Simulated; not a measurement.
## Collinear magnetic orders of hypothetical GdB2Ru

A self-consistent run ends on one state, which hangs on the start. Several orders of hypothetical GdB2Ru are therefore started and their energies compared.

Main program and level: unnamed code; PBE with U = 6 eV on Gd f; plane-wave spin-polarised DFT, collinear, default PAW files, relaxation of atoms and cell.

### Step 1. Set-up

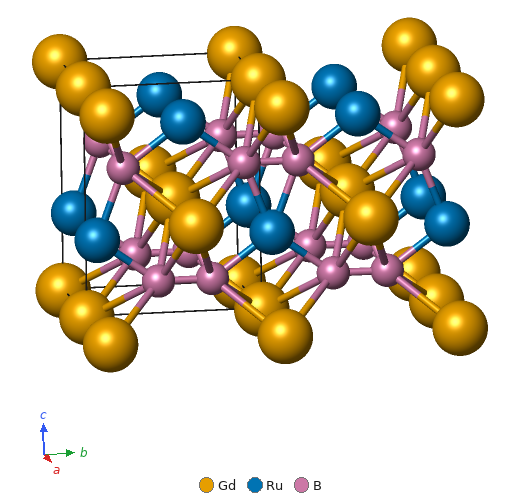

Start, viewed slightly off an axis; gadolinium orange, ruthenium blue, boron pink. 2×2×1 cells are drawn. This picture shows the conventional cell, with its axes. Some periodic images of atoms are drawn too.

### Step 2. Coarse relaxation

Cell and atoms are relaxed together, until forces and stress fall under their thresholds.

File input.yaml:

```yaml
crystal:
  lattice:
    - [3.782455, 0.0, 0.0]
    - [0.0, 2.329661, 3.062929]
    - [0.0, -2.329661, 3.062929]
  atoms:
    - { symbol: Gd, position: [0.0, 0.9937042, 0.9937042], spin: 7.0 }
    - { symbol: Ru, position: [0.5, 0.39068256, 0.39068256] }
    - { symbol: B, position: [0.5, 0.546202, 0.85440875] }
    - { symbol: B, position: [0.5, 0.85440875, 0.546202] }
magnetization:
  spin_polarized: true
kpoints:
  mp_grid: { grid: [6, 6, 6] }
hamiltonian:
  xc: pbe
  hubbard:
    sites: [{ species: Gd, l: f, u_eff: 6.0 }]
    projectors: ortho-atomic
scf:
  occupations: { method: fermi_dirac, width: 0.1 }
  lower_state_search: "off"
relax:
  adjacent_minimum: "off"
  f_tol: 0.05
  max_steps: 40
  cell: { stress_tol: 0.5 }
```

Started as:

```sh
$ dft run input.yaml --threads 2 --pin off --max-ram 5120MiB --backend cpu --events-out ev --progress --plain --runs-dir out
```

Numbers of over 12 decimals in the logs are rounded to 6 here.

The program printed:

```text
Engine: dft, aarch64-unknown-linux-gnu
Pseudopotentials: kind: paw
Pseudopotential: Gd, paw, valence charge 18, recommended cutoff 420 eV (normal), Gd.paw
Pseudopotential: Ru, paw, valence charge 16, recommended cutoff 420 eV (normal), Ru.paw
Pseudopotential: B, paw, valence charge 3, recommended cutoff 420 eV (normal), B.paw
Functional definition: PBE
  parameter kappa = 0.804
  parameter beta = 0.066725
  exchange = pbe_x(kappa = kappa, mu = beta*pi^2/3)
  correlation = pbe_c(beta = beta)
Crystal: 4 atoms, lattice volume = 53.980 Å³
Basis set: ecut = 420 eV, 1037 PW (Γ), exchange–correlation on 54×54×54 points (8 copies of the dense FFT grid, shifted against one another)
Bands: 29, of which v1, the nominal top of the filled ones, is band 20 counted from 1 (19 counted from 0)
Symmetry: 4 space group operations
Space group: Amm2 (ITA 38), of the structure as read, at distance tolerance 3.8e-5 Å
Magnetic group: BNS 38.187 (UNI 285), of the structure as read, at distance tolerance 3.8e-5 Å
k-points: 52 of 216 (time reversal used)
Non-local potential: Gd, projectors of the file, l = 0: 3, l = 1: 2, l = 2: 2, l = 3: 3
Non-local potential: Ru, projectors of the file, l = 0: 3, l = 1: 2, l = 2: 2, l = 3: 1
Non-local potential: B, projectors of the file, l = 0: 2, l = 1: 2, l = 2: 1
PAW form: soft (Blöchl's): semilocal exchange-correlation on the pseudo side does not see the compensation charge
PAW one-centre angular grid: Gd, 590 points (default); XC on 64 Gauss nodes
PAW one-centre angular grid: Ru, 590 points (default); XC on 64 Gauss nodes
PAW one-centre angular grid: B, 110 points (default); XC on 64 Gauss nodes
Initial density: superposition of atomic densities (chi_scale 0.1, normalization cell, long waves kept (reshape's long-wave potential 0.00 eV rms))
Starting moments: Σ|m| = 7 μB on 1 of 4 sites
Initial wavefunctions: pseudopotential atomic-orbital guess
Functional: x = pbe(κ = 0.804, μ = 0.219515), c = pbe(β = 0.066725)
SCF iter   1: F=—  HF=-15527.859415 eV  |F-HF|=—  |Δ(HF+E_count)|=         —  Δρ=2.57e-1 (↑2.14e-1 ↓2.57e-1)  dr2=4.54e1  dr2_m=2.13e1  M=7.391 μB ∫|m|=7.549 μB  β_m=1.00  ethr=3.10e-3  ⟨swp⟩=5.8  Hψ=11594  notcnv=0
preconditioner: auto → Kerker (q_TF=auto, 2.595 Å⁻¹)  [metal: Δε(μ)=0.012 eV  Ē_g=11.452 eV  σ=0.100 eV  W_gap=0.03  n_scr=16 (ndim 8)  ℏωp=27.7 eV  f_vac=0.000  D(μ)=2.06/eV (n_scr^D=16)]
spin=Collinear: Kerker preconditioning applied to the charge; magnetization (m = ρ↑ − ρ↓) channel mixes plain (no charge-response kernel on spin).
SCF iter   2: F=—  HF=-15517.130236 eV  |F-HF|=—  |Δ(HF+E_count)|=    1.07e1  Δρ=5.29e-2 (↑4.36e-2 ↓5.29e-2)  dr2=6.82e0  dr2_m=1.37e-1  M=7.180 μB ∫|m|=7.308 μB  β_m=0.30  ethr=3.10e-3  ⟨swp⟩=3.0  Hψ=7529  notcnv=0  defer=90
SCF iter   3: F=—  HF=-15519.766102 eV  |F-HF|=—  |Δ(HF+E_count)|=    2.64e0  Δρ=2.55e-2 (↑2.14e-2 ↓2.55e-2)  dr2=1.30e0  dr2_m=6.80e-2  M=7.233 μB ∫|m|=7.288 μB  β_m=0.30  ethr=3.10e-3  ⟨swp⟩=2.3  Hψ=6179  notcnv=0  defer=95
SCF iter   4: F=—  HF=-15521.429341 eV  |F-HF|=—  |Δ(HF+E_count)|=    1.66e0  Δρ=2.45e-2 (↑2.29e-2 ↓2.45e-2)  dr2=1.61e0  dr2_m=2.90e-2  M=7.204 μB ∫|m|=7.294 μB  β_m=1.00  ethr=3.10e-3  ⟨swp⟩=2.7  Hψ=6438  notcnv=0  defer=94
SCF iter   5: F=—  HF=-15521.852476 eV  |F-HF|=—  |Δ(HF+E_count)|=   4.23e-1  Δρ=3.77e-3 (↑3.77e-3 ↓3.62e-3)  dr2=2.99e-2  dr2_m=1.88e-4  M=7.201 μB ∫|m|=7.259 μB  β_m=0.30  ethr=3.10e-3  ⟨swp⟩=2.4  Hψ=5077  notcnv=0  defer=91
SCF iter   6: F=—  HF=-15522.264169 eV  |F-HF|=—  |Δ(HF+E_count)|=   4.12e-1  Δρ=3.59e-3 (↑3.59e-3 ↓3.56e-3)  dr2=3.37e-2  dr2_m=3.67e-4  M=7.196 μB ∫|m|=7.254 μB  β_m=0.30  ethr=7.48e-5  ⟨swp⟩=2.5  Hψ=5920  notcnv=0  defer=91
[...]
SCF iter  15: F=-15522.655899 eV  HF=-15522.655900 eV  |F-HF|=1.13e-10  |Δ(HF+E_count)|=  4.93e-10  Δρ=2.33e-6 (↑1.41e-6 ↓2.33e-6)  dr2=3.61e-9  dr2_m=1.26e-9  M=7.191 μB ∫|m|=7.241 μB  ethr=2.50e-10  ⟨swp⟩=4.2  Hψ=9641  notcnv=0
SCF 1 converged in 15 iterations: F = -15522.655899 eV  dr2 = 3.61e-9
[...]
relax step   1: F+E_penalty+E_count = -15522.65589950 eV  Δ(F+E_penalty+E_count) = +0.000e0 eV  max|allowed force component| = 5.734e0 eV/Å  Δτ_max = 0.0000 Å  P = +26.837 GPa  Ω = 53.980 Å³  (15 SCF iters, dr2 threshold 1.00e-7 eV, accepted)
[...]
relax step   2: F+E_penalty+E_count = -15523.42712274 eV  Δ(F+E_penalty+E_count) = -7.712e-1 eV  max|allowed force component| = 2.823e0 eV/Å  Δτ_max = 0.0455 Å  P = +3.916 GPa  Ω = 60.489 Å³  energy of the carried Pulay correction = -4.881e-3 eV  (9 SCF iters, dr2 threshold 4.00e-7 eV, accepted)
[...]
relax step   4: F+E_penalty+E_count = -15523.62444560 eV  Δ(F+E_penalty+E_count) = -3.750e-2 eV  max|allowed force component| = 1.112e-1 eV/Å  Δτ_max = 0.0367 Å  P = +0.479 GPa  Ω = 60.320 Å³  energy of the carried Pulay correction = -4.762e-3 eV  (8 SCF iters, dr2 threshold 4.00e-7 eV, accepted)
[...]
relax step   6: F+E_penalty+E_count = -15523.63620113 eV  Δ(F+E_penalty+E_count) = -8.689e-3 eV  max|allowed force component| = 2.172e-2 eV/Å  Δτ_max = 0.0000 Å  P = +0.309 GPa  Ω = 60.772 Å³  stress off target by 4.05e-1 GPa  SCF on the basis re-selected at this cell (its energy is not comparable with the rows above)  (6 SCF iters)
basis re-selected at this cell: Δ(F+E_penalty+E_count) = -8.689e-3 eV, ΔP = +0.190 GPa vs the last step (what re-selecting the basis moved, of the pressure what is left beyond the Pulay correction that the steps carried, after the strain that the cell walked since its last selection, with what the two solves' SCF thresholds leave and, on support functions, any second-order correction that the steps lacked; it is no m [...]
SCF converged after 6 iterations
Magnetization: 7.1678 μB (23.5839 up, 16.4161 down)
Absolute magnetization: 7.2424 μB (∫|ρ↑−ρ↓|, with the PAW one-centre terms)
Spin contamination: 0.0804 ħ² per cell (⟨S²⟩ above its minimum at these occupations)
Per-site moments (μB) at R_I (Å): [(7.017062, 1.152639), (-0.00579541, 0.834009), (-0.00499513, 0.702933), (-0.00499513, 0.702933)]
Free energy (F): -15523.636201 eV
Harris-Foulkes:  -15523.636201 eV  (|F-HF|=1.92e-9)
Internal energy: -15523.552480 eV  (E = F + TS)
E sigma→0 (E₀):  -15523.594341 eV
Entropy (-TS):   -0.083721 eV (-20.930 meV/atom)
Fermi energy:    13.547906 eV
--- Per-component energies (eV) ---
  E_band       = -181.661374
  E_kinetic    = 1012.637356
  E_local      = -3871.069478  (includes V_loc(G=0)·N_el)
  E_nonlocal   = 651.757357
  E_hartree    = 1471.356090
  E_xc         = -488.486025
  E_vxc        = -568.795440  (∫ρ·V_xc dr)
  E_hubbard    = 0.113367  (on-site DFT+U / exact-exchange correction)
  E_vhub       = -20.837657  (the Hubbard potential's part of the band-sum identity)
  E_paw        = -10064.992065  (= ΣΔE_a)
  E_vpaw       = -328.065796  (= ΣTr[D̂ρ^β])
  E_aug_tail   = -0.000171  (compensation charges beyond the density's cutoff)
  E_ewald      = -4234.868912
  E_smearing   = -0.083721  (= −TS)
  E_closure    = -0.000000  (closes the sum)
  Σ components = -15523.636201   (vs F -15523.636201, Δ=0.00e0)
--- Forces (eV/Å), atoms counted from 1 ---
  atom   1  Gd     0.00000000     0.00000000    -0.00731137
  atom   2  Ru     0.00000000     0.00000000    -0.02171899
  atom   3  B      0.00000000    -0.00674420     0.01451788
  atom   4  B      0.00000000     0.00674420     0.01451788
  max |Σ_I F_I| component: 5.40e-6 eV/Å
--- Stress (GPa, compression-positive) ---
        0.157051       0.000000       0.000000
        0.000000       0.405284       0.000000
        0.000000       0.000000       0.364236
  P = ⅓ Tr σ = 0.3089 GPa (3.089 kbar)
Occupation matrices written to <dir>
--- Relaxed structure (5 steps of the walk, 5 accepted, 1 SCFs on fresh bases) ---
  F+E_penalty+E_count = -15523.63620113 eV   max|allowed force component| = 2.172e-2 eV/Å   (the final SCF, on the basis selected at the relaxed cell)
  cell:  # Å, volume = 60.7716 Å³
    - [3.893323, 0.0, 0.0]
    - [0.0, 2.464869, 3.166334]
    - [0.0, -2.464869, 3.166334]
  atoms:
    - { symbol: Gd, position: [0, 0.988016, 0.988016] }
    - { symbol: Ru, position: [0.5, 0.394018, 0.394018] }
    - { symbol: B, position: [0.5, 0.528645, 0.874318] }
    - { symbol: B, position: [0.5, 0.874318, 0.528645] }
```

The job ended after 68 s (2 threads of Arm Neoverse V1, shared host; peak memory 0.55 GiB).

Step by step:

```tsv
step	energy less that of the first step (eV)	largest force component (eV/Å)	pressure (GPa)	volume (Å³)
1	0.0000	5.7343	26.84	53.98
2	-0.7712	2.8232	3.92	60.49
3	-0.9310	1.0969	0.46	60.71
4	-0.9685	0.1112	0.48	60.32
5	-0.9716	0.0220	0.12	60.77
6*	-0.9803	0.0217	0.31	60.77
```

Relaxation steps marked * repeat the geometry before them on a plane-wave basis chosen anew for their cell, so energy and pressure can jump there.

The run keeps the 4 symmetry operations that it works with, so distortions that break them were not tested.

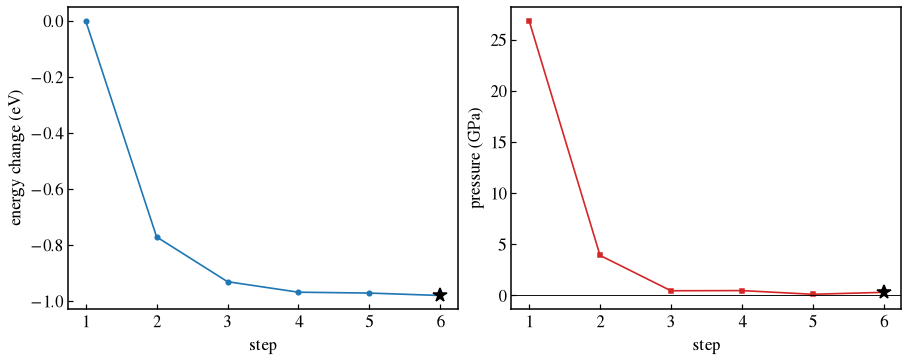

Energy and pressure along the relaxation. Stars mark steps on a basis chosen anew.

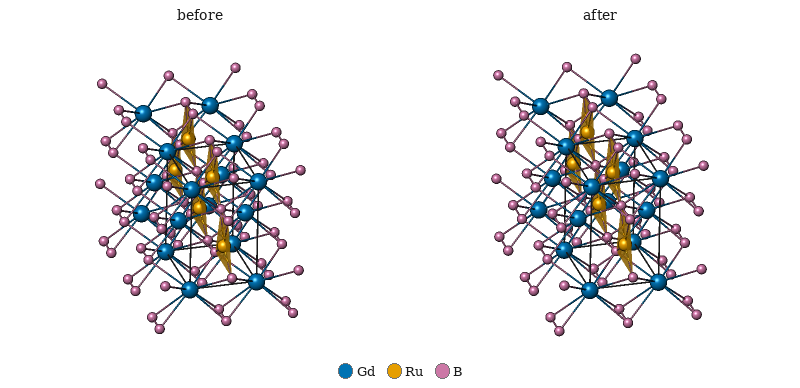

Before and after, at one scale.

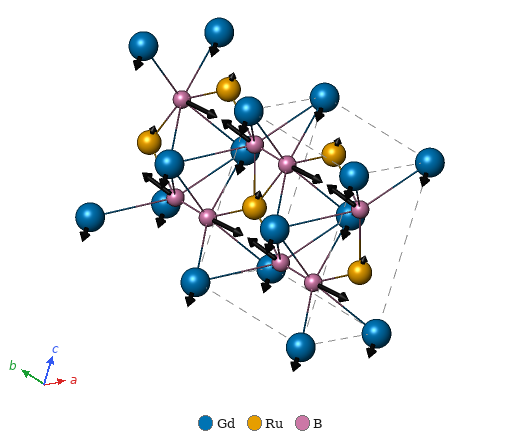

Displacements in the relaxation, exaggerated, measured against the changing cell; the longest in the cell stands for 0.09 Å. 1×2×1 conventional cells are drawn. Some periodic images of atoms are drawn too.

```tsv
conventional cell, symmetrised	before	after	change
a (Å)	3.782	3.893	+2.9 %
b (Å)	4.659	4.930	+5.8 %
c (Å)	6.126	6.333	+3.4 %
volume (Å³/atom)	13.50	15.19	+12.6 %
```

The atoms that moved most (Å, as changes of fractional coordinates times the final cell):

```tsv
atom	dx	dy	dz	length
B4	0.000	0.092	0.007	0.093
B3	0.000	-0.092	0.007	0.093
Gd1	0.000	0.000	-0.036	0.036
Ru2	0.000	0.000	0.021	0.021
```

The relaxed structure:

```xyz
4
Lattice="3.8933 0.0000 0.0000 0.0000 2.4649 3.1663 0.0000 -2.4649 3.1663" Properties=species:S:1:pos:R:3 pbc="T T T"
Gd    0.0000    0.0000    6.2568
Ru    1.9467    0.0000    2.4952
B     1.9467   -0.8520    4.4422
B     1.9467    0.8520    4.4422
```

The relaxation ends with a largest force component of 0.022 eV/Å and a pressure of 0.31 GPa.

### Step 3. Relaxation

This relaxation starts from the cell in which the run before ended, with a plane-wave basis chosen for that cell.

input.yaml, the sections that differ from step 2:

```yaml
crystal:
  lattice:
    - [3.89332288, 0.0, 0.0]
    - [0.0, 2.46486885, 3.16633358]
    - [0.0, -2.46486885, 3.16633358]
  atoms:
    - { symbol: Gd, position: [0.0, 0.98801629, 0.98801629], spin: 7.0 }
    - { symbol: Ru, position: [0.5, 0.39401799, 0.39401799] }
    - { symbol: B, position: [0.5, 0.5286449, 0.87431833] }
    - { symbol: B, position: [0.5, 0.87431833, 0.5286449] }
kpoints:
  mp_grid: { grid: [10, 10, 10] }
relax:
  adjacent_minimum: "off"
  f_tol: 0.01
  max_steps: 60
  cell: {}
# magnetization, hamiltonian, scf: as in step 2
```

The program printed:

```text
[...]
Crystal: 4 atoms, lattice volume = 60.772 Å³
Basis set: ecut = 420 eV, 1203 PW (Γ), exchange–correlation on 54×54×54 points (8 copies of the dense FFT grid, shifted against one another)
Bands: 29, of which v1, the nominal top of the filled ones, is band 20 counted from 1 (19 counted from 0)
Symmetry: 4 space group operations
[...]
k-points: 186 of 1000 (time reversal used)
[...]
Starting moments: Σ|m| = 7 μB on 1 of 4 sites
[...]
SCF iter   1: F=—  HF=-15527.508304 eV  |F-HF|=—  |Δ(HF+E_count)|=         —  Δρ=2.41e-1 (↑2.03e-1 ↓2.41e-1)  dr2=4.43e1  dr2_m=2.15e1  M=7.349 μB ∫|m|=7.589 μB  β_m=1.00  ethr=3.10e-3  ⟨swp⟩=5.9  Hψ=40937  notcnv=0
[...]
SCF iter  16: F=-15523.640067 eV  HF=-15523.640067 eV  |F-HF|=1.11e-9  |Δ(HF+E_count)|=   5.88e-8  Δρ=3.96e-6 (↑3.13e-6 ↓3.96e-6)  dr2=2.12e-9  dr2_m=6.68e-9  M=7.186 μB ∫|m|=7.243 μB  ethr=2.50e-10  ⟨swp⟩=4.2  Hψ=34836  notcnv=0
SCF 1 converged in 16 iterations: F = -15523.640067 eV  dr2 = 2.12e-9
[...]
relax step   1: F+E_penalty+E_count = -15523.64006670 eV  Δ(F+E_penalty+E_count) = +0.000e0 eV  max|allowed force component| = 2.422e-2 eV/Å  Δτ_max = 0.0000 Å  P = +0.316 GPa  Ω = 60.772 Å³  (16 SCF iters, dr2 threshold 1.00e-7 eV, accepted)
[...]
relax step   2: F+E_penalty+E_count = -15523.63981179 eV  Δ(F+E_penalty+E_count) = +2.549e-4 eV  max|allowed force component| = 3.965e-2 eV/Å  Δτ_max = 0.0099 Å  P = -0.277 GPa  Ω = 61.056 Å³  energy of the carried Pulay correction = -1.965e-4 eV  (7 SCF iters, dr2 threshold 4.00e-7 eV, rejected (line search))
[...]
relax step   4: F+E_penalty+E_count = -15523.64018185 eV  Δ(F+E_penalty+E_count) = +5.388e-5 eV  max|allowed force component| = 5.106e-2 eV/Å  Δτ_max = 0.0013 Å  P = +0.087 GPa  Ω = 60.879 Å³  energy of the carried Pulay correction = -7.426e-5 eV  (6 SCF iters, dr2 threshold 2.39e-8 eV, rejected (line search))
[...]
relax step   6: F+E_penalty+E_count = -15523.64034164 eV  Δ(F+E_penalty+E_count) = -9.387e-5 eV  max|allowed force component| = 6.411e-3 eV/Å  Δτ_max = 0.0000 Å  P = -0.004 GPa  Ω = 60.912 Å³  stress off target by 6.00e-3 GPa  SCF on the basis re-selected at this cell (its energy is not comparable with the rows above)  (6 SCF iters)
[...]
SCF converged after 6 iterations
Magnetization: 7.1799 μB (23.5900 up, 16.4100 down)
Absolute magnetization: 7.2438 μB (∫|ρ↑−ρ↓|, with the PAW one-centre terms)
[...]
Per-site moments (μB) at R_I (Å): [(7.018465, 1.153375), (-0.00374263, 0.834233), (-0.00354799, 0.704045), (-0.00354799, 0.704045)]
Free energy (F): -15523.640342 eV
[...]
Internal energy: -15523.554581 eV  (E = F + TS)
E sigma→0 (E₀):  -15523.597461 eV
Entropy (-TS):   -0.085761 eV (-21.440 meV/atom)
Fermi energy:    13.503508 eV
[...]
--- Forces (eV/Å), atoms counted from 1 ---
  atom   1  Gd    -0.00000000     0.00000000     0.00303244
  atom   2  Ru     0.00000000     0.00000000     0.00641162
  atom   3  B      0.00000000    -0.00532462    -0.00472159
  atom   4  B     -0.00000000     0.00532462    -0.00472159
  max |Σ_I F_I| component: 8.84e-7 eV/Å
--- Stress (GPa, compression-positive) ---
       -0.006000       0.000000       0.000000
        0.000000      -0.003488      -0.000000
        0.000000      -0.000000      -0.001436
  P = ⅓ Tr σ = -0.0036 GPa (-0.036 kbar)
Occupation matrices written to <dir>
--- Relaxed structure (5 steps of the walk, 3 accepted, 1 SCFs on fresh bases) ---
[...]
cell:  # Å, volume = 60.9120 Å³
    - [3.898101, 1.6606721021559784e-19, -6.652683004566261e-19]
    - [-4.35907197601478e-19, 2.462975, 3.172194]
    - [-6.461820225175297e-19, -2.462975, 3.172194]
  atoms:
    - { symbol: Gd, position: [0, 0.987451, 0.987451] }
    - { symbol: Ru, position: [0.500000, 0.394513, 0.394513] }
    - { symbol: B, position: [0.500000, 0.528273, 0.874760] }
    - { symbol: B, position: [0.500000, 0.874760, 0.528273] }
```

It took 4.2 min on 2 threads; peak memory 1.1 GiB; 8.1 min of CPU time.

The steps of the relaxation:

```tsv
step	energy less that of the first step (eV)	largest force component (eV/Å)	pressure (GPa)	volume (Å³)
1	0.0000	0.0242	0.32	60.77
2	0.0003	0.0397	-0.28	61.06
3	-0.0002	0.0196	0.05	60.89
4	-0.0001	0.0511	0.09	60.88
5	-0.0002	0.0064	0.00	60.91
6*	-0.0003	0.0064	0.00	60.91
```

Relaxation steps marked * repeat the geometry before them on a plane-wave basis chosen anew for their cell, so energy and pressure can jump there. Relaxation steps 2, 4 were tried and not accepted.

Forces are held to the 4 operations that the run works with; a distortion that breaks them can't arise in this run.

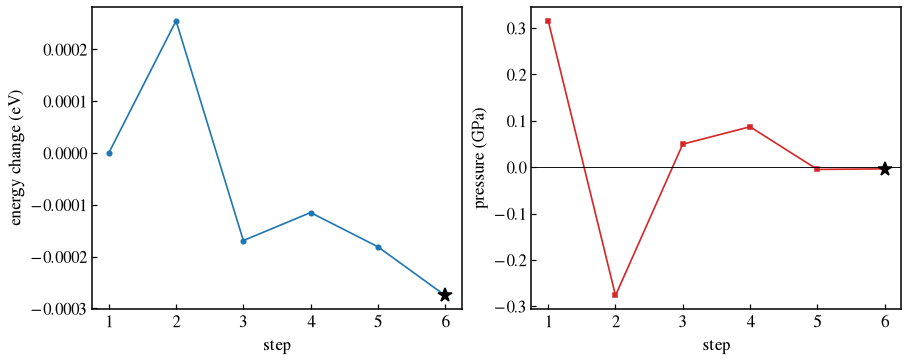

Energy and pressure along the relaxation. Stars mark steps on a basis chosen anew.

```tsv
conventional cell, symmetrised	before	after	change
a (Å)	3.893	3.898	+0.1 %
b (Å)	4.930	4.926	-0.1 %
c (Å)	6.333	6.344	+0.2 %
volume (Å³/atom)	15.19	15.23	+0.2 %
```

(Part 1 of 2 ends here.)

[Logs and program files are shortened in this print: banners, set-up blocks, solver, clock and traceback lines can be left out without a mark of their own.]

[Logs are printed without paths, hosts, clocks, repeated set-up lines and the standing remarks that a program may print on its own settings, such as how far it seeks lower states.]

[Hosts, paths, dates, database ids (printed as entryN), source tags and the programs' standing remarks are cut or masked in the printed files.]

[Where a cell is said to come from a database of computed structures, the database is the Materials Project.]
